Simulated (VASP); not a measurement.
## NiAgO2: cell size against the level of theory

Wanted: equilibrium cells of NiAgO2 at many levels, with their cost. The levels: LDA, PBEsol, r2SCAN, r2SCAN + rVV10, r2SCAN + D4, vdW-DF-cx and PBEsol + D3(BJ). The start is a computed cell from the Materials Project.

Calculated with VASP 6.6.1; LDA, spin-polarised from a ferromagnetic start; plane waves and PAW (Ni, Ag, O), in the first sound run; inputs show where later runs differ.

### 1. Starting point

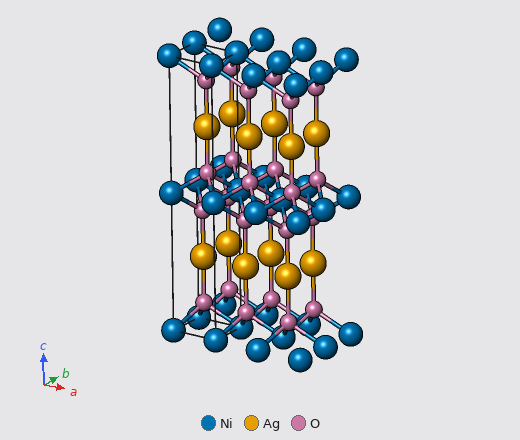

The starting structure, seen slightly off an axis (nickel blue, silver orange, oxygen pink). 3×2×1 cells are drawn. Bonds to atoms that aren't drawn are left out. Some periodic images of atoms are drawn too.

Coordinates:

```cif
data_structure
_symmetry_space_group_name_H-M 'P6_3/mmc'
_symmetry_Int_Tables_number 194
_cell_length_a 2.9992
_cell_length_b 2.9992
_cell_length_c 12.3151
_cell_angle_alpha 90.000
_cell_angle_beta 90.000
_cell_angle_gamma 120.000
_cell_volume 95.93
loop_
_atom_site_label
_atom_site_type_symbol
_atom_site_symmetry_multiplicity
_atom_site_Wyckoff_symbol
_atom_site_fract_x
_atom_site_fract_y
_atom_site_fract_z
_atom_site_occupancy
Ni1 Ni 2 a 0.00000 0.00000 0.50000 1
Ag1 Ag 2 c 0.66667 0.33333 0.75000 1
O1 O 4 f 0.33333 0.66667 0.41806 1
```

### 2. Relaxation with LDA

Properties are meant for the cell that this level of theory prefers, so cell and atoms are relaxed first (ISIF = 3) until forces and stress are small; EDIFFG sets the threshold. LDA, the lowest rung, knows the local density alone.

Input file INCAR:

```
SYSTEM = NiAgO2
PREC = Accurate
ENCUT = 560
EDIFF = 1E-06
NELM = 100
ISMEAR = -1
SIGMA = 0.05
LREAL = .FALSE.
ALGO = Normal
GGA = CA
NBANDS = 47
ISPIN = 2
MAGMOM = 1 1 0 0 0 0 0 0
LASPH = .TRUE.
LMAXMIX = 4
LORBIT = 11
LWAVE = .FALSE.
LCHARG = .FALSE.
KPAR = 8
IBRION = 2
NSW = 60
ISIF = 3
EDIFFG = -0.01
```

Input file POSCAR:

```
NiAgO2
1.0
    2.9991629743      0.0000000000      0.0000000000
   -1.4995814871      2.5973513258      0.0000000000
    0.0000000000      0.0000000000     12.3151270000
Ni Ag O
2 2 4
Direct
    0.0000000000      0.0000000000      0.5000000000
    0.0000000000      0.0000000000      0.0000000000
    0.6666666700      0.3333333300      0.7500000000
    0.3333333300      0.6666666700      0.2500000000
    0.3333333300      0.6666666700      0.4180620000
    0.6666666700      0.3333333300      0.9180620000
    0.6666666700      0.3333333300      0.5819380000
    0.3333333300      0.6666666700      0.0819380000
```

Input file KPOINTS:

```
Automatic mesh
0
Gamma
10 10 3
0 0 0
```

Potentials, in the order of the species: Ni, Ag and O (PBE family, release 64).

Run with:

```console
mpirun -np 8 vasp_std
```

The log of the run:

```text
[banner, memory and clock lines left out]
running    8 mpi-ranks, on    1 nodes
 distrk:  each k-point on    1 cores,    8 groups
 distr:  one band on    1 cores,    1 groups

 POSCAR found type information on POSCAR NiAgO
 POSCAR found :  3 types and       8 ions
|                                                                             |
|           W    W    AA    RRRRR   N    N  II  N    N   GGGG   !!!           |
|           W    W   A  A   R    R  NN   N  II  NN   N  G    G  !!!           |
|           W    W  A    A  R    R  N N  N  II  N N  N  G       !!!           |
|           W WW W  AAAAAA  RRRRR   N  N N  II  N  N N  G  GGG   !            |
|           WW  WW  A    A  R   R   N   NN  II  N   NN  G    G                |
|           W    W  A    A  R    R  N    N  II  N    N   GGGG   !!!           |
|                                                                             |
|     For optimal performance we recommend to set                             |
|       NCORE = 2 up to number-of-cores-per-socket                            |
|     NCORE specifies how many cores store one orbital (NPAR=cpu/NCORE).      |
|     This setting can greatly improve the performance of VASP for DFT.       |
|     The default, NCORE=1 might be grossly inefficient on modern             |
|     multi-core architectures or massively parallel machines. Do your        |
|     Unfortunately you need to use the default for GW and RPA                |
|     calculations (for HF NCORE is supported but not extensively tested      |
|     yet).                                                                   |
|                                                                             |

|                                                                             |
|               ----> ADVICE to this user running VASP <----                  |
|                                                                             |
|     You enforced a specific xc type in the INCAR file but a different       |
|     [... a line on the potential file left out ...]
|     I HOPE YOU KNOW WHAT YOU ARE DOING!                                     |
|                                                                             |

 LDA part: xc-table for (Slater(with rela. corr.)+CA(PZ))
 , standard interpolation
 POSCAR, INCAR and KPOINTS ok, starting setup
 FFT: planning ... GRIDC
 FFT: planning ... GRID_SOFT
 FFT: planning ... GRID
 WAVECAR not read
 entering main loop
       N       E                     dE             d eps       ncg     rms          rms(c)
DAV:   1     0.672442674444E+03    0.67244E+03   -0.32405E+04  5272   0.169E+03
DAV:   2     0.228414057986E+02   -0.64960E+03   -0.59098E+03  5579   0.421E+02
DAV:   3    -0.573751278186E+02   -0.80217E+02   -0.76266E+02  5762   0.156E+02
DAV:   4    -0.601221508074E+02   -0.27470E+01   -0.27193E+01  6294   0.301E+01
DAV:   5    -0.601751988773E+02   -0.53048E-01   -0.53024E-01  6314   0.438E+00    0.330E+01
DAV:   6    -0.691653437991E+02   -0.89901E+01   -0.10734E+02  6996   0.128E+02    0.546E+01
DAV:   7    -0.498169388422E+02    0.19348E+02   -0.25365E+01  7168   0.874E+01    0.172E+01
DAV:   8    -0.483807015572E+02    0.14362E+01   -0.80183E+00  7803   0.468E+01    0.865E+00
DAV:   9    -0.481817672557E+02    0.19893E+00   -0.23651E+00  7337   0.160E+01    0.219E+00
DAV:  10    -0.481714950832E+02    0.10272E-01   -0.21204E-01  6794   0.402E+00    0.878E-01
DAV:  11    -0.481694638479E+02    0.20312E-02   -0.93528E-03  6400   0.774E-01    0.587E-01
DAV:  12    -0.481685238883E+02    0.93996E-03   -0.27265E-03  6405   0.504E-01    0.354E-01
DAV:  13    -0.481682365795E+02    0.28731E-03   -0.11127E-03  7345   0.279E-01    0.147E-01
DAV:  14    -0.481682915817E+02   -0.55002E-04   -0.13143E-04  8089   0.124E-01    0.747E-02
DAV:  15    -0.481683408308E+02   -0.49249E-04   -0.30877E-05  7958   0.882E-02    0.370E-02
DAV:  16    -0.481683639880E+02   -0.23157E-04   -0.10569E-05  6940   0.406E-02    0.196E-02
DAV:  17    -0.481683720819E+02   -0.80939E-05   -0.81205E-06  6974   0.337E-02    0.128E-02
DAV:  18    -0.481683723080E+02   -0.22607E-06   -0.15429E-06  3986   0.107E-02
   1 F= -.48168372E+02 E0= -.48145138E+02  d E =-.481684E+02  mag=     1.2251
 curvature:   0.00 expect dE= 0.000E+00 dE for cont linesearch  0.000E+00
 trial: gam= 0.00000 g(F)=  0.207E+00 g(S)=  0.200E+01 ort = 0.000E+00 (trialstep = 0.100E+01)
 search vector abs. value=  0.221E+01
 bond charge predicted
       N       E                     dE             d eps       ncg     rms          rms(c)
DAV:   1    -0.765519029428E+02   -0.28384E+02   -0.46766E+02  6137   0.167E+02    0.448E+01
DAV:   2    -0.665869085228E+02    0.99650E+01   -0.17016E+02  7032   0.156E+02    0.593E+01
DAV:   3    -0.496890616924E+02    0.16898E+02   -0.49969E+01  6656   0.149E+02    0.124E+01
DAV:   4    -0.490037016990E+02    0.68536E+00   -0.10172E+01  6290   0.226E+01    0.842E+00
DAV:   5    -0.484668286391E+02    0.53687E+00   -0.16514E+00  7295   0.210E+01    0.349E+00
DAV:   6    -0.483972977181E+02    0.69531E-01   -0.27601E-01  6146   0.541E+00    0.232E+00
DAV:   7    -0.483879843082E+02    0.93134E-02   -0.34279E-02  5961   0.928E-01    0.159E+00
DAV:   8    -0.483850761667E+02    0.29081E-02   -0.40709E-03  7769   0.110E+00    0.937E-01
DAV:   9    -0.483828720698E+02    0.22041E-02   -0.28070E-03  8174   0.835E-01    0.547E-01
DAV:  10    -0.483820108626E+02    0.86121E-03   -0.12403E-03  7322   0.435E-01    0.235E-01
DAV:  11    -0.483819374084E+02    0.73454E-04   -0.60455E-04  7071   0.209E-01    0.831E-02
DAV:  12    -0.483819558849E+02   -0.18477E-04   -0.61518E-05  6949   0.970E-02    0.515E-02
DAV:  13    -0.483820210242E+02   -0.65139E-04   -0.55766E-05  6817   0.112E-01    0.109E-01
DAV:  14    -0.483820173682E+02    0.36560E-05   -0.26717E-05  6430   0.425E-02    0.893E-02
DAV:  15    -0.483820128353E+02    0.45329E-05   -0.16229E-05  6279   0.645E-02    0.569E-02
DAV:  16    -0.483820039225E+02    0.89129E-05   -0.89472E-06  6758   0.387E-02    0.301E-02
DAV:  17    -0.483820013852E+02    0.25373E-05   -0.59950E-06  6400   0.181E-02    0.189E-02
DAV:  18    -0.483820002260E+02    0.11591E-05   -0.66524E-07  3661   0.121E-02    0.991E-03
DAV:  19    -0.483819998231E+02    0.40292E-06   -0.10534E-06  3689   0.108E-02
   2 F= -.48382000E+02 E0= -.48361371E+02  d E =-.213628E+00  mag=    -0.0001
[...]
3 F= -.48857614E+02 E0= -.48833940E+02  d E =-.689242E+00  mag=    -0.0001
[...]
4 F= -.48857885E+02 E0= -.48834291E+02  d E =-.689513E+00  mag=    -0.0001
[...]
5 F= -.48892452E+02 E0= -.48870180E+02  d E =-.345670E-01  mag=    -0.0001
[...]
6 F= -.48892535E+02 E0= -.48870202E+02  d E =-.346495E-01  mag=    -0.0001
[...]
7 F= -.48895777E+02 E0= -.48873610E+02  d E =-.324260E-02  mag=    -0.0000
[...]
8 F= -.48895798E+02 E0= -.48873619E+02  d E =-.326284E-02  mag=    -0.0000
 curvature:  -0.43 expect dE=-0.128E-02 dE for cont linesearch -0.389E-06
 trial: gam= 0.40408 g(F)=  0.334E-03 g(S)=  0.262E-02 ort =-0.840E-04 (trialstep = 0.895E+00)
 search vector abs. value=  0.417E-02
 bond charge predicted
       N       E                     dE             d eps       ncg     rms          rms(c)
DAV:   1    -0.489129427203E+02   -0.17145E-01   -0.63611E-01  5264   0.509E+00    0.915E-01
DAV:   2    -0.489008772727E+02    0.12065E-01   -0.61888E-02  6752   0.289E+00    0.553E-01
DAV:   3    -0.489013420386E+02   -0.46477E-03   -0.25866E-02  7100   0.341E+00    0.684E-01
DAV:   4    -0.488973075307E+02    0.40345E-02   -0.71478E-03  6822   0.166E+00    0.193E-01
DAV:   5    -0.488971182764E+02    0.18925E-03   -0.63982E-04  7916   0.207E-01    0.617E-02
DAV:   6    -0.488971078408E+02    0.10436E-04   -0.68669E-05  6279   0.752E-02    0.346E-02
DAV:   7    -0.488971054752E+02    0.23657E-05   -0.40879E-05  6574   0.420E-02    0.144E-02
DAV:   8    -0.488971042870E+02    0.11882E-05   -0.22140E-06  4420   0.118E-02    0.485E-03
DAV:   9    -0.488971042221E+02    0.64908E-07   -0.84687E-07  2977   0.959E-03
   9 F= -.48897104E+02 E0= -.48875261E+02  d E =-.130659E-02  mag=    -0.0000
 trial-energy change:   -0.001307  1 .order   -0.001322   -0.002619   -0.000025
 step:   0.9042(harm=  0.9039)  dis= 0.00430  next Energy=   -48.897104 (dE=-0.131E-02)
 reached required accuracy - stopping structural energy minimisation
```

Wall time 2.2 min (8 MPI ranks of Intel Xeon 6975P-C (Granite Rapids), shared host); peak memory 3 GiB.

The logs omit lines about the potential files and the build; timing stands in the text.

From OUTCAR (step 2):

```text
ion  position               nearest neighbor table
   1  0.000  0.000  0.500-   5 2.00   7 2.00   5 2.00   7 2.00   7 2.00   5 2.00
   2  0.000  0.000  0.000-   6 2.00   8 2.00   8 2.00   6 2.00   6 2.00   8 2.00
   3  0.667  0.333  0.750-   6 2.07   7 2.07
   4  0.333  0.667  0.250-   5 2.07   8 2.07
   5  0.333  0.667  0.418-   1 2.00   1 2.00   1 2.00   4 2.07
   6  0.667  0.333  0.918-   2 2.00   2 2.00   2 2.00   3 2.07
   7  0.667  0.333  0.582-   1 2.00   1 2.00   1 2.00   3 2.07
   8  0.333  0.667  0.082-   2 2.00   2 2.00   2 2.00   4 2.07

  LATTYP: Found a hexagonal cell.
 ALAT       =     2.9991629743
 C/A-ratio  =     4.1061879950

 Subroutine GETGRP returns: Found 24 space group operations
 (whereof 12 operations were pure point group operations)

The static configuration has the point symmetry D_3d.
 The point group associated with its full space group is D_6h.

 Found     28 irreducible k-points:

   k-points           NKPTS =     28   k-points in BZ     NKDIM =     28   number of bands    NBANDS=     47

   dimension x,y,z NGX =    24 NGY =   24 NGZ =   96
   dimension x,y,z NGXF=    48 NGYF=   48 NGZF=  192

   ENCUT  =  560.0 eV  41.16 Ry    6.42 a.u.   5.79  5.79 23.76*2*pi/ulx,y,z

   NELECT =      66.0000    total number of electrons

 k-points in reciprocal lattice and weights: Automatic mesh
   0.00000000  0.00000000  0.00000000       0.003
   0.10000000 -0.00000000  0.00000000       0.020
   0.20000000 -0.00000000  0.00000000       0.020
   0.30000000 -0.00000000  0.00000000       0.020
   0.40000000  0.00000000  0.00000000       0.020
   0.50000000  0.00000000  0.00000000       0.010
   0.10000000  0.10000000  0.00000000       0.020
   0.20000000  0.10000000  0.00000000       0.040
   0.30000000  0.10000000  0.00000000       0.040
[...]
0.40000000  0.20000000  0.33333333       0.040
   0.30000000  0.30000000  0.33333333       0.040

 average (electrostatic) potential at core
       1 -84.7639       2 -84.7639       3 -71.9120       4 -71.9120       5 -69.0880
       6 -69.0880       7 -69.0880       8 -69.0880

 E-fermi :   7.1980

 spin component 1
 k-point     1 :       0.0000    0.0000    0.0000
  band No.  band energies     occupation
    ...
     28       4.5827      1.00000
     29       4.9551      1.00000
     30       4.9551      1.00000
     31       5.0375      1.00000
     32       5.6610      1.00000
     33       7.9637      0.00000
     34       7.9637      0.00000
     35       8.1375      0.00000
     36       8.1375      0.00000
     37       8.2717      0.00000
    ...

 k-point     2 :       0.1000   -0.0000    0.0000
  band No.  band energies     occupation
    ...
     28       4.9989      1.00000
     29       5.0205      1.00000
     30       5.0893      1.00000
     31       5.2519      1.00000
     32       5.7601      1.00000
     33       7.5989      0.00033
     34       7.8510      0.00000
     35       7.8926      0.00000
     36       8.0689      0.00000
     37       8.4436      0.00000
    ...

 k-point     3 :       0.2000   -0.0000    0.0000
  band No.  band energies     occupation
    ...
     29       5.2411      1.00000
     30       5.3217      1.00000
     31       5.5081      1.00000
     32       5.8001      1.00000
     33       6.8222      0.99946
     34       7.3428      0.05237
     35       7.7652      0.00001
     36       7.9486      0.00000
     37       8.7336      0.00000
     38       9.5578      0.00000
    ...

 k-point     4 :       0.3000   -0.0000    0.0000
  band No.  band energies     occupation
    ...
     30       5.3819      1.00000
     31       5.4625      1.00000
     32       5.6549      1.00000
     33       6.2441      1.00000
     34       7.1504      0.72173
     35       7.7313      0.00002
     36       7.9239      0.00000
     37       8.8841      0.00000
     38       9.6728      0.00000
     39      14.7730      0.00000
    ...

 k-point     5 :       0.4000    0.0000    0.0000
  band No.  band energies     occupation
    ...
     29       5.2041      1.00000
     30       5.3806      1.00000
     31       5.4701      1.00000
     32       5.5360      1.00000
     33       6.7259      0.99992
     34       7.2693      0.19377
     35       7.7845      0.00001
     36       7.9859      0.00000
     37       8.9429      0.00000
     38       9.6603      0.00000
    ...

 k-point     6 :       0.5000    0.0000    0.0000
  band No.  band energies     occupation
    ...
     28       5.0407      1.00000
     29       5.1472      1.00000
     30       5.3995      1.00000
     31       5.6205      1.00000
     32       5.8095      1.00000
     33       7.3563      0.04047
     34       7.6580      0.00010
     35       7.8173      0.00000
     36       8.0225      0.00000
     37       9.1988      0.00000
    ...

  Total       -0.0291642     -0.0291642      0.0249336     -0.0000000      0.0000000     -0.0000000
  in kB       -0.5463952     -0.5463952      0.4671354     -0.0000000      0.0000000     -0.0000000
  external PRESSURE =      -0.2085517 kB  Pullay stress =       0.0000000 kB

  energy-cutoff  :      560.00
  volume of cell :       85.52
      direct lattice vectors                 reciprocal lattice vectors
     2.857742052 -0.000000000 -0.000000000     0.349926614  0.202030225 -0.000000000
    -1.428871026  2.474877214  0.000000000     0.000000000  0.404060450 -0.000000000
     0.000000000 -0.000000000 12.091408754     0.000000000  0.000000000  0.082703349

 POSITION                                       TOTAL-FORCE (eV/Angst)
 -----------------------------------------------------------------------------------
      2.85774     -0.00000      6.04570         0.000000      0.000000      0.000000
      2.85774     -0.00000      0.00000         0.000000      0.000000      0.000000
      1.42887      0.82496      9.06856         0.000000      0.000000      0.000000
     -0.00000      1.64992      3.02285        -0.000000     -0.000000     -0.000000
     -0.00000      1.64992      5.08583        -0.000000     -0.000000      0.007060
      1.42887      0.82496     11.13154         0.000000      0.000000      0.007060
      1.42887      0.82496      7.00558         0.000000     -0.000000     -0.007060
     -0.00000      1.64992      0.95987        -0.000000     -0.000000     -0.007060
 -----------------------------------------------------------------------------------
    total drift:                                0.000000     -0.000000     -0.000000

  FREE ENERGIE OF THE ION-ELECTRON SYSTEM (eV)
  ---------------------------------------------------
  free  energy   TOTEN  =       -48.8971042221 eV

  energy  without entropy=      -48.8534173429  energy(sigma->0) =      -48.87526078

 reached required accuracy - stopping structural energy minimisation

 total charge
# of ion       s       p       d       tot
------------------------------------------
    1        0.464   0.704   8.313   9.480
    2        0.464   0.704   8.313   9.480
    3        0.424   0.328   9.145   9.896
    4        0.424   0.328   9.145   9.896
    5        1.563   3.370   0.000   4.933
    6        1.563   3.370   0.000   4.933
    7        1.563   3.370   0.000   4.933
    8        1.563   3.370   0.000   4.933
--------------------------------------------------
tot          8.028  15.543  34.914  58.486

 magnetization (x)
# of ion       s       p       d       tot
------------------------------------------
    1        0.000  -0.000  -0.000  -0.000
    2        0.000  -0.000  -0.000  -0.000
    3       -0.000  -0.000   0.000  -0.000
    4       -0.000  -0.000   0.000  -0.000
    5       -0.000  -0.000   0.000  -0.000
    6       -0.000  -0.000   0.000  -0.000
    7       -0.000  -0.000   0.000  -0.000
    8       -0.000  -0.000   0.000  -0.000
--------------------------------------------------
tot         -0.000  -0.000  -0.000  -0.000

[... 4 further parts left out ...]
```

CONTCAR:

```
NiAgO2
   1.00000000000000
     2.8577420519695145   -0.0000000000026655   -0.0000000000000000
    -1.4288710259394233    2.4748772144411788    0.0000000000000000
     0.0000000000000000   -0.0000000000000000   12.0914087538385218
  Ni              Ag              O
     2     2     4
Direct
     1.0000000000000000    0.0000000000000000    0.5000000000000000
     1.0000000000000000    0.0000000000000000    0.0000000000000000
     0.6666666699999979    0.3333333300000021    0.7500000000000000
     0.3333333300000021    0.6666666699999979    0.2500000000000000
     0.3333333300000021    0.6666666699999979    0.4206153011986463
     0.6666666699999979    0.3333333300000021    0.9206153011986462
     0.6666666699999979    0.3333333300000021    0.5793846988013538
     0.3333333300000021    0.6666666699999979    0.0793846988013538
```

The moments of the start collapse, so the state is non-magnetic; other starts or orders were not tried. The PAW data sets were made with PBE, though LDA sets exist; this is a small mismatch. After so large a change of volume the plane waves of the start cell no longer fit, so the final stress carries a basis-set error. Oxides and halides of Ni are often magnetic insulators, and a metal at this level, without U or exact exchange, may be an artefact. The run keeps the 24 symmetry operations of its start, so it cannot find a distortion of lower symmetry.

(Continued in part 2 of 4.)

[Lines on the potential files, build, host, timing and source positions are cut from VASP's logs without a mark.]

[Logs are printed without paths, hosts, clocks, repeated set-up lines and the standing remarks that a program may print on its own settings, such as how far it seeks lower states.]

[Hosts, paths, dates, database ids (printed as entryN), source tags and the programs' standing remarks are cut or masked in the printed files.]

[A measured line is paired with the nearest computed mode of its activity, which favours agreement.]

[In band tables of VASP the shares of atoms and orbitals are scaled to a sum of 1 inside the atoms' spheres.]
